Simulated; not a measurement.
# Li interstitial in ZnS: how the atoms around it move

A Li interstitial in ZnS, a crystal with space group F4̄3m: neutral, in a supercell of 55 atoms whose total spin moment was set to 1 μB. The atoms were relaxed with r²SCAN.

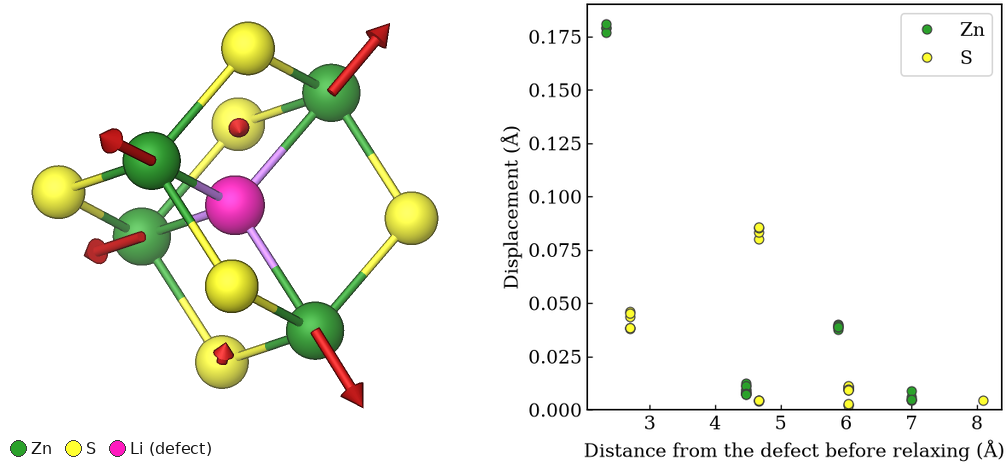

Left: the surroundings of the defect before relaxing, with arrows 8 times as long as the displacements. Right: how far each other atom moves.

The nearest neighbours of the Li atom are four Zn. Their distance from it grows from 2.33 to 2.51 Å on average. The largest displacement of another atom is 0.18 Å; beyond 5.7 Å, half the shortest distance between a defect and its periodic image, no atom moves by more than 0.05 Å.

The run (relaxation of atoms, r2SCAN, spin-polarised, LiZn27S27, 55 atoms, k-mesh 1×1×1, cutoff 500 eV) took 7.8 min on 4 threads of Arm Neoverse V1, shared host.
